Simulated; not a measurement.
# CH3F (singlet): correlated methods under varied settings at a displaced geometry (v2)

What do other methods and options give for CH3F (singlet) at this geometry, and how long do they take?

Program: an electronic-structure code, Gaussian basis. Level of theory: the settings change from run to run. These are calculated values, not measurements.

15 further runs of the same task are left out: 3 for a known fault of the program, 4 that didn't finish, 8 set aside as unsound or not needed.

### Step 1. The geometry

The geometry is a PBE0/def2-TZVP stationary point (not a proven minimum) with its atoms shifted at random (size 0.100 Å).

5 atoms, charge 0, spin multiplicity 1.

Atoms are counted from 1 here; the program's logs count them from 0.

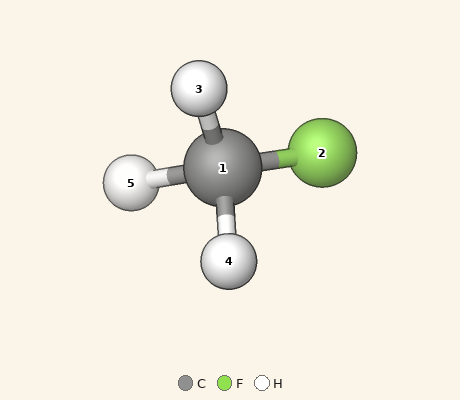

The structure; carbon grey, fluorine green, hydrogen white; atoms are numbered from 1 in the order of the file.

### Step 2. HF/STO-3G

in.yaml reads:

```yaml
crystal:
  periodic: [false, false, false]
  atoms:
    - {symbol: C, position_ang: [-0.638562, -0.006316, -0.001215]}
    - {symbol: F, position_ang: [0.572863, 0.016293, 0.003667]}
    - {symbol: H, position_ang: [-1.094584, 0.998203, 0.005740]}
    - {symbol: H, position_ang: [-0.991099, -0.606973, 0.915258]}
    - {symbol: H, position_ang: [-1.102908, -0.623080, -0.975632]}
basis:
  gaussian: {orbitals: STO-3G, point_charges: [{charge: -0.50, position_ang: [5.236, 0.876, 0.663]}]}
magnetization: {spin_polarized: true, initial_magnetization: 0}
hamiltonian: {xc: hf}
output: {orbitals: {seedname: orbitals}}
```

The run is started by

```bash
dft run in.yaml --threads 1 --pin off --events-out ev --progress --plain --max-ram 2393MiB
```

Standard output:

```text
Functional definition: HF
  name "HF"
  cite "Fock, Z. Phys. 61, 126 (1930) doi:10.1007/BF01340294"
  parent pbe
  exchange = exact_x
  correlation = 0
182 factors; integrals over basis functions are off by at most 1.7e-5 eV
mean field evaluation 1: about -3729.8935 eV, gradient 1.2e1 eV
mean field evaluation 2: about -3729.9956 eV, gradient 1.2e1 eV
mean field evaluation 4: about -3731.0329 eV, gradient 7.4e-1 eV
mean field evaluation 8: about -3731.0371 eV, gradient 7.0e-6 eV
mean field -3731.03713302 eV, -137.1130856507 hartree, gradient 2.9e-5 eV, S^2 0.000000; 0 other end points of the search recorded, 0 dependent functions left out
reference -3731.03713302 eV, -137.1130856507 hartree; 9, 9 occupied and 4, 4 virtual orbitals, 182 factors
Total energy: -3731.03713302 eV, -137.1130856507 hartree
```

Wall time 0.06 s (1 thread of Arm Neoverse V2, shared host).

From the report: ⟨S²⟩ of the determinant 0.000 (pure singlet: 0.00).

### Step 3. NEVPT4(SD)(6,6)/6-31G

in.yaml, as its differences from that of step 2:

```diff
@@ -9,5 +9,3 @@
 basis:
-  gaussian: {orbitals: STO-3G, point_charges: [{charge: -0.50, position_ang: [5.236, 0.876, 0.663]}]}
-magnetization: {spin_polarized: true, initial_magnetization: 0}
-hamiltonian: {xc: hf}
-output: {orbitals: {seedname: orbitals}}
+  gaussian: {orbitals: 6-31G}
+correlation: {method: fic_nevpt4_sd, electrons: all, active_space: {window: {electrons: 6, orbitals: 6}}}
```

Same command.

Standard output:

```text
Functional definition: HF
  name "HF"
  cite "Fock, Z. Phys. 61, 126 (1930) doi:10.1007/BF01340294"
  parent pbe
  exchange = exact_x
  correlation = 0
298 factors; integrals over basis functions are off by at most 2.3e-4 eV
mean field evaluation 1: about -3780.1146 eV, gradient 1.7e1 eV
mean field evaluation 2: about -3780.1165 eV, gradient 1.7e1 eV
mean field evaluation 4: about -3780.7374 eV, gradient 1.7e0 eV
mean field evaluation 8: about -3780.7437 eV, gradient 1.2e-4 eV
mean field -3780.74370067 eV, -138.9397683194 hartree, gradient 8.6e-6 eV, S^2 0.000000; 0 other end points of the search recorded, 0 dependent functions left out
reference -3780.74370067 eV, -138.9397683194 hartree; 9, 9 occupied and 15, 15 virtual orbitals, 298 factors
state -3782.54252163 eV, -139.0058737707 hartree
state -3782.54252163 eV, -139.0058737707 hartree; corrected -3786.99659111 eV, -139.1695578047 hartree
state -3782.49315190 eV, -139.0040594663 hartree
state -3782.49315190 eV, -139.0040594663 hartree; corrected -3786.98970838 eV, -139.1693048691 hartree
state -3782.54252163 eV, -139.0058737707 hartree; corrected -3786.99659111 eV, -139.1695578047 hartree
Total energy: -3786.99659111 eV, -139.1695578047 hartree
```

Wall time 0.96 s (1 thread of Arm Neoverse V2, shared host).

From the report: 400 determinants; active occupations 1.98, 1.97, 1.97, 0.03, 0.03, 0.02.

### Step 4. HF/6-31G

in.yaml, as its differences from that of step 3:

```diff
@@ -10,2 +10,4 @@
   gaussian: {orbitals: 6-31G}
-correlation: {method: fic_nevpt4_sd, electrons: all, active_space: {window: {electrons: 6, orbitals: 6}}}
+magnetization: {spin_polarized: true, initial_magnetization: 0}
+hamiltonian: {xc: hf}
+output: {forces: true, orbitals: {seedname: orbitals}}
```

The command is unchanged.

Standard output:

```text
Functional definition: HF
  name "HF"
  cite "Fock, Z. Phys. 61, 126 (1930) doi:10.1007/BF01340294"
  parent pbe
  exchange = exact_x
  correlation = 0
298 factors; integrals over basis functions are off by at most 2.3e-4 eV
mean field evaluation 1: about -3780.1146 eV, gradient 1.2e1 eV
mean field evaluation 2: about -3780.1165 eV, gradient 1.2e1 eV
mean field evaluation 4: about -3780.7374 eV, gradient 1.2e0 eV
mean field evaluation 8: about -3780.7437 eV, gradient 4.9e-4 eV
mean field -3780.74370067 eV, -138.9397683194 hartree, gradient 2.3e-5 eV, S^2 0.000000; 0 other end points of the search recorded, 0 dependent functions left out
the calculation of the forces begins
reference -3780.74370067 eV, -138.9397683194 hartree; 9, 9 occupied and 15, 15 virtual orbitals, 298 factors
Total energy: -3780.74370067 eV, -138.9397683194 hartree
Atom 0 at    -0.638562    -0.006316    -0.001215 Å, force   -13.938779    -2.876216    -0.646525 eV/Å
Atom 1 at     0.572863     0.016293     0.003667 Å, force    12.395453     0.512127    -0.451702 eV/Å
Atom 2 at    -1.094584     0.998203     0.005740 Å, force     0.200035    -0.737759    -0.004357 eV/Å
Atom 3 at    -0.991099    -0.606973     0.915258 Å, force     0.008746     1.219287    -1.549831 eV/Å
Atom 4 at    -1.102908    -0.623080    -0.975632 Å, force     1.334545     1.882561     2.652415 eV/Å
Dipole moment:    -0.331051     0.020165     0.019992 e Å
```

Run time: 0.12 s. Hardware: 1 thread of Arm Neoverse V2, shared host.

From the report: ⟨S²⟩ of the determinant 0.000 (pure singlet: 0.00).

### Step 5. BCCD(T) on RHF/cc-pVDZ

in.yaml, as its differences from that of step 4:

```diff
@@ -9,5 +9,5 @@
 basis:
-  gaussian: {orbitals: 6-31G}
-magnetization: {spin_polarized: true, initial_magnetization: 0}
-hamiltonian: {xc: hf}
-output: {forces: true, orbitals: {seedname: orbitals}}
+  gaussian: {orbitals: cc-pVDZ, fitting: {mean_field: def2-universal-jkfit}}
+magnetization: {spin_polarized: false}
+hamiltonian: {pseudopotentials: {relativity: scalar}}
+correlation: {method: bccd_t, electrons: outside_noble_gas}
```

Launched as before.

Standard output:

```text
Functional definition: HF
  name "HF"
  cite "Fock, Z. Phys. 61, 126 (1930) doi:10.1007/BF01340294"
  parent pbe
  exchange = exact_x
  correlation = 0
206 factors; integrals over basis functions are off by at most 3.5e-1 eV
mean field evaluation 1: about -3784.5432 eV, gradient 1.7e1 eV
mean field evaluation 2: about -3785.1406 eV, gradient 6.7e0 eV
mean field evaluation 4: about -3785.2194 eV, gradient 1.8e-1 eV
mean field evaluation 8: about -3785.2196 eV, gradient 2.0e-6 eV
mean field -3785.21956034 eV, -139.1042531286 hartree, gradient 2.0e-6 eV, S^2 0.000000; 0 other end points of the search recorded, 0 dependent functions left out
2 core orbitals not correlated: weight in the atoms' cores, before any rotation towards them, 1.000 or more for the frozen orbitals, at most 0.000 for the correlated occupied ones
reference -3785.21956034 eV, -139.1042531286 hartree; 7, 7 occupied and 34, 34 virtual orbitals, 206 factors
second order -9.05304331 eV of doubles, -0.00000000 eV of singles
cycle   1  -9.41968993 eV  change   -3.7e-1 eV  update   5.7e-2
cycle   2  -9.61483750 eV  change   -2.0e-1 eV  update   1.8e-2
cycle   3  -9.66621926 eV  change   -5.1e-2 eV  update   8.6e-3
cycle   4  -9.66400371 eV  change    2.2e-3 eV  update   1.6e-3
cycle   5  -9.66386207 eV  change    1.4e-4 eV  update   4.8e-4
cycle   6  -9.66393952 eV  change   -7.7e-5 eV  update   1.2e-4
cycle   7  -9.66388196 eV  change    5.8e-5 eV  update   3.4e-5
cycle   8  -9.66387434 eV  change    7.6e-6 eV  update   8.0e-6
perturbative correction -0.18970895 eV, -0.0069716751 hartree
Total energy: -3795.07314362 eV, -139.4663656352 hartree
Relativity: scalar
```

Wall time 0.3 s (1 thread of Arm Neoverse V2, shared host).

From the report: correlation -9.8536 eV; largest double amplitude 0.04.

### Step 6. BCCD(T) on RHF/def2-SVP

in.yaml, as its differences from that of step 5:

```diff
@@ -9,5 +9,5 @@
 basis:
-  gaussian: {orbitals: cc-pVDZ, fitting: {mean_field: def2-universal-jkfit}}
+  gaussian: {orbitals: def2-SVP}
 magnetization: {spin_polarized: false}
-hamiltonian: {pseudopotentials: {relativity: scalar}}
 correlation: {method: bccd_t, electrons: outside_noble_gas}
+output: {forces: true}
```

Same command.

Standard output:

```text
Functional definition: HF
  name "HF"
  cite "Fock, Z. Phys. 61, 126 (1930) doi:10.1007/BF01340294"
  parent pbe
  exchange = exact_x
  correlation = 0
431 factors; integrals over basis functions are off by at most 1.2e-3 eV
mean field evaluation 1: about -3778.8607 eV, gradient 1.8e1 eV
mean field evaluation 2: about -3778.8633 eV, gradient 1.8e1 eV
mean field evaluation 4: about -3779.5488 eV, gradient 2.1e0 eV
mean field evaluation 8: about -3779.5574 eV, gradient 1.2e-4 eV
mean field evaluation 16: about -3779.5572 eV, gradient 1.8e-1 eV
mean field -3779.55736227 eV, -138.8961711875 hartree, gradient 2.4e-6 eV, S^2 0.000000; 0 other end points of the search recorded, 0 dependent functions left out
2 core orbitals not correlated: weight in the atoms' cores, before any rotation towards them, 1.000 or more for the frozen orbitals, at most 0.000 for the correlated occupied ones
reference -3779.55736227 eV, -138.8961711875 hartree; 7, 7 occupied and 34, 34 virtual orbitals, 431 factors
second order -8.98968248 eV of doubles, -0.00000000 eV of singles
cycle   1  -9.34400037 eV  change   -3.5e-1 eV  update   5.7e-2
cycle   2  -9.53353195 eV  change   -1.9e-1 eV  update   1.8e-2
cycle   3  -9.58606377 eV  change   -5.3e-2 eV  update   8.4e-3
cycle   4  -9.58431871 eV  change    1.7e-3 eV  update   1.5e-3
cycle   5  -9.58412553 eV  change    1.9e-4 eV  update   4.7e-4
cycle   6  -9.58420481 eV  change   -7.9e-5 eV  update   1.2e-4
cycle   7  -9.58414821 eV  change    5.7e-5 eV  update   3.4e-5
cycle   8  -9.58414128 eV  change    6.9e-6 eV  update   7.9e-6
perturbative correction -0.18590487 eV, -0.0068318778 hartree
the calculation of the forces begins
Total energy: -3789.32740842 eV, -139.2552137611 hartree
Atom 0 at    -0.638562    -0.006316    -0.001215 Å, force   -10.191385    -2.852922    -0.800108 eV/Å
Atom 1 at     0.572863     0.016293     0.003667 Å, force     9.667620     0.461325    -0.405706 eV/Å
Atom 2 at    -1.094584     0.998203     0.005740 Å, force    -0.219365     0.104180     0.004221 eV/Å
Atom 3 at    -0.991099    -0.606973     0.915258 Å, force    -0.250662     0.774942    -0.903877 eV/Å
Atom 4 at    -1.102908    -0.623080    -0.975632 Å, force     0.993793     1.512475     2.105470 eV/Å
Dipole moment:    -0.193326     0.023625     0.018794 e Å
```

Run time: 1.3 s. Hardware: 1 thread of Arm Neoverse V2, shared host.

From the report: correlation -9.7700 eV; largest double amplitude 0.04.

### Step 7. NEVPT4(SD)(4,5)/STO-3G

in.yaml, as its differences from that of step 6:

```diff
@@ -9,5 +9,3 @@
 basis:
-  gaussian: {orbitals: def2-SVP}
-magnetization: {spin_polarized: false}
-correlation: {method: bccd_t, electrons: outside_noble_gas}
-output: {forces: true}
+  gaussian: {orbitals: STO-3G}
+correlation: {method: fic_nevpt4_sd, electrons: valence, active_space: {window: {electrons: 4, orbitals: 5}}}
```

Launched as before.

Standard output:

```text
Functional definition: HF
  name "HF"
  cite "Fock, Z. Phys. 61, 126 (1930) doi:10.1007/BF01340294"
  parent pbe
  exchange = exact_x
  correlation = 0
182 factors; integrals over basis functions are off by at most 1.7e-5 eV
mean field evaluation 1: about -3729.9430 eV, gradient 1.7e1 eV
mean field evaluation 2: about -3730.0449 eV, gradient 1.7e1 eV
mean field evaluation 4: about -3731.0753 eV, gradient 1.0e0 eV
mean field evaluation 8: about -3731.0793 eV, gradient 2.5e-6 eV
mean field -3731.07934100 eV, -137.1146367652 hartree, gradient 1.3e-6 eV, S^2 0.000000; 0 other end points of the search recorded, 0 dependent functions left out
reference -3731.07934100 eV, -137.1146367652 hartree; 9, 9 occupied and 4, 4 virtual orbitals, 182 factors
state -3732.25550991 eV, -137.1578601757 hartree
state -3732.25550991 eV, -137.1578601757 hartree; corrected -3733.65262309 eV, -137.2092031378 hartree
Total energy: -3733.65262309 eV, -137.2092031378 hartree
```

Wall time 0.27 s (1 thread of Arm Neoverse V2, shared host).

From the report: 100 determinants; active occupations 1.98, 1.96, 0.03, 0.02, 0.00.

### Step 8. MP2 on UHF/6-31G*

in.yaml, as its differences from that of step 7:

```diff
@@ -9,3 +9,4 @@
 basis:
-  gaussian: {orbitals: STO-3G}
-correlation: {method: fic_nevpt4_sd, electrons: valence, active_space: {window: {electrons: 4, orbitals: 5}}}
+  gaussian: {orbitals: "6-31G*", point_charges: [{charge: 0.50, position_ang: [4.545, 0.348, 0.879]}]}
+magnetization: {spin_polarized: true, initial_magnetization: 0}
+correlation: {method: mp2, electrons: all}
```

Same command.

Standard output:

```text
Functional definition: HF
  name "HF"
  cite "Fock, Z. Phys. 61, 126 (1930) doi:10.1007/BF01340294"
  parent pbe
  exchange = exact_x
  correlation = 0
367 factors; integrals over basis functions are off by at most 8.5e-4 eV
mean field evaluation 1: about -3781.6852 eV, gradient 1.3e1 eV
mean field evaluation 2: about -3781.6872 eV, gradient 1.3e1 eV
mean field evaluation 4: about -3782.3673 eV, gradient 1.4e0 eV
mean field evaluation 8: about -3782.3750 eV, gradient 3.4e-4 eV
mean field -3782.37497866 eV, -138.9997166798 hartree, gradient 3.2e-6 eV, S^2 0.000000; 0 other end points of the search recorded, 0 dependent functions left out
reference -3782.37497866 eV, -138.9997166798 hartree; 9, 9 occupied and 27, 27 virtual orbitals, 367 factors
second order -8.28795110 eV of doubles, -0.00000000 eV of singles
Total energy: -3790.66292976 eV, -139.3042932651 hartree
```

Wall time 0.15 s (1 thread of Arm Neoverse V2, shared host).

From the report: ⟨S²⟩ of the determinant 0.000 (pure singlet: 0.00).

### Step 9. BCCD(T) on RHF/6-31++G**

in.yaml, as its differences from that of step 8:

```diff
@@ -9,4 +9,5 @@
 basis:
-  gaussian: {orbitals: "6-31G*", point_charges: [{charge: 0.50, position_ang: [4.545, 0.348, 0.879]}]}
-magnetization: {spin_polarized: true, initial_magnetization: 0}
-correlation: {method: mp2, electrons: all}
+  gaussian: {orbitals: "6-31++G**"}
+magnetization: {spin_polarized: false}
+correlation: {method: bccd_t, electrons: outside_noble_gas}
+output: {forces: true}
```

Same command.

Standard output:

```text
Functional definition: HF
  name "HF"
  cite "Fock, Z. Phys. 61, 126 (1930) doi:10.1007/BF01340294"
  parent pbe
  exchange = exact_x
  correlation = 0
491 factors; integrals over basis functions are off by at most 1.2e-3 eV
mean field evaluation 1: about -3781.8184 eV, gradient 1.9e1 eV
mean field evaluation 2: about -3781.8236 eV, gradient 1.9e1 eV
mean field evaluation 4: about -3782.6549 eV, gradient 2.2e0 eV
mean field evaluation 8: about -3782.6652 eV, gradient 1.8e-4 eV
mean field evaluation 16: about -3782.6649 eV, gradient 2.8e-1 eV
mean field -3782.66516595 eV, -139.0103808660 hartree, gradient 3.9e-6 eV, S^2 0.000000; 0 other end points of the search recorded, 0 dependent functions left out
2 core orbitals not correlated: weight in the atoms' cores, before any rotation towards them, 1.000 or more for the frozen orbitals, at most 0.000 for the correlated occupied ones
reference -3782.66516595 eV, -139.0103808660 hartree; 7, 7 occupied and 47, 47 virtual orbitals, 491 factors
second order -8.77230994 eV of doubles, -0.00000000 eV of singles
cycle   1  -9.01140020 eV  change   -2.4e-1 eV  update   6.6e-2
cycle   2  -9.21611405 eV  change   -2.0e-1 eV  update   2.1e-2
cycle   3  -9.27748169 eV  change   -6.1e-2 eV  update   9.7e-3
cycle   4  -9.27572426 eV  change    1.8e-3 eV  update   1.7e-3
cycle   5  -9.27522994 eV  change    4.9e-4 eV  update   5.4e-4
cycle   6  -9.27540680 eV  change   -1.8e-4 eV  update   1.7e-4
cycle   7  -9.27540499 eV  change    1.8e-6 eV  update   5.1e-5
cycle   8  -9.27539124 eV  change    1.4e-5 eV  update   1.4e-5
cycle   9  -9.27539548 eV  change   -4.2e-6 eV  update   4.6e-6
perturbative correction -0.22702818 eV, -0.0083431318 hartree
the calculation of the forces begins
Total energy: -3792.16758961 eV, -139.3595884946 hartree
Atom 0 at    -0.638562    -0.006316    -0.001215 Å, force   -11.916605    -2.757297    -0.701230 eV/Å
Atom 1 at     0.572863     0.016293     0.003667 Å, force    10.807711     0.468880    -0.399756 eV/Å
Atom 2 at    -1.094584     0.998203     0.005740 Å, force     0.028945    -0.228040    -0.003909 eV/Å
Atom 3 at    -0.991099    -0.606973     0.915258 Å, force    -0.064848     0.919534    -1.130770 eV/Å
Atom 4 at    -1.102908    -0.623080    -0.975632 Å, force     1.144797     1.596923     2.235664 eV/Å
Dipole moment:    -0.214808     0.021291     0.018245 e Å
```

It took 2.8 s on 1 thread of Arm Neoverse V2, shared host.

From the report: correlation -9.5024 eV; largest double amplitude 0.04.

### Step 10. MRCISD+Q(10,6)/STO-3G

in.yaml, as its differences from that of step 9:

```diff
@@ -9,5 +9,3 @@
 basis:
-  gaussian: {orbitals: "6-31++G**"}
-magnetization: {spin_polarized: false}
-correlation: {method: bccd_t, electrons: outside_noble_gas}
-output: {forces: true}
+  gaussian: {orbitals: STO-3G}
+correlation: {method: fic_mrcisd_q, electrons: all, active_space: {window: {electrons: 10, orbitals: 6}}}
```

Same command.

Standard output:

```text
Functional definition: HF
  name "HF"
  cite "Fock, Z. Phys. 61, 126 (1930) doi:10.1007/BF01340294"
  parent pbe
  exchange = exact_x
  correlation = 0
182 factors; integrals over basis functions are off by at most 1.7e-5 eV
mean field evaluation 1: about -3729.9430 eV, gradient 1.7e1 eV
mean field evaluation 2: about -3730.0449 eV, gradient 1.7e1 eV
mean field evaluation 4: about -3731.0753 eV, gradient 1.0e0 eV
mean field evaluation 8: about -3731.0793 eV, gradient 2.5e-6 eV
mean field -3731.07934100 eV, -137.1146367652 hartree, gradient 1.3e-6 eV, S^2 0.000000; 0 other end points of the search recorded, 0 dependent functions left out
reference -3731.07934100 eV, -137.1146367652 hartree; 9, 9 occupied and 4, 4 virtual orbitals, 182 factors
state -3731.69034057 eV, -137.1370905852 hartree
contracted CI cycle   1: correlation 0.00000000 eV, 0.0000000000 hartree, residual 1.09e1 eV
contracted CI cycle   2: correlation -1.78605278 eV, -0.0656362291 hartree, residual 3.25e0 eV
contracted CI cycle   3: correlation -1.94863602 eV, -0.0716110528 hartree, residual 9.31e-1 eV
contracted CI cycle   4: correlation -1.96286948 eV, -0.0721341229 hartree, residual 2.28e-1 eV
contracted CI cycle   5: correlation -1.96359154 eV, -0.0721606582 hartree, residual 5.60e-2 eV
contracted CI cycle   6: correlation -1.96364015 eV, -0.0721624447 hartree, residual 1.73e-2 eV
contracted CI cycle   7: correlation -1.96364446 eV, -0.0721626028 hartree, residual 5.85e-3 eV
contracted CI cycle   8: correlation -1.96364491 eV, -0.0721626194 hartree, residual 1.82e-3 eV
state -3731.69034057 eV, -137.1370905852 hartree; corrected -3733.72688942 eV, -137.2119323753 hartree
WARN: 3 active orbitals are nearly empty or full. The corrections depend on them more than the energy does, and are more stable in an active space without them
Total energy: -3733.72688942 eV, -137.2119323753 hartree
```

Run time: 0.33 s. Hardware: 1 thread of Arm Neoverse V2, shared host.

From the report: 36 determinants; active occupations 2.00, 2.00, 2.00, 2.00, 1.97, 0.03. The report marks this result as in doubt.

### Step 11. The runs in one table

 † marks a result that the program doubts.

```csv
level,correlated,functions,energy (eV),time
HF/STO-3G (beside a point charge),,13,-3731.0371,0.06 s
"NEVPT4(SD)(6,6)/6-31G",all,24,-3786.9966,0.96 s
HF/6-31G,,24,-3780.7437,0.12 s
BCCD(T) on RHF/cc-pVDZ (relativity set),outside noble gas,43,-3795.0731,0.3 s
BCCD(T) on RHF/def2-SVP,outside noble gas,43,-3789.3274,1.3 s
"NEVPT4(SD)(4,5)/STO-3G",valence,13,-3733.6526,0.27 s
MP2 on UHF/6-31G* (beside a point charge),all,36,-3790.6629,0.15 s
BCCD(T) on RHF/6-31++G**,outside noble gas,56,-3792.1676,2.8 s
"MRCISD+Q(10,6)/STO-3G †",all,13,-3733.7269,0.33 s
```

### Step 12. Results

```
quantity                                      value
    runs                                          9
quickest  HF/STO-3G (beside a point charge), 0.06 s
 slowest            BCCD(T) on RHF/6-31++G**, 2.8 s
```

**Reading.** Total energies in different bases, with other cores or another treatment of relativity can't be set against each other. BCCD(T) on RHF/6-31++G** took 47 times as long as HF/STO-3G (beside a point charge); the jobs differ in more than the method.
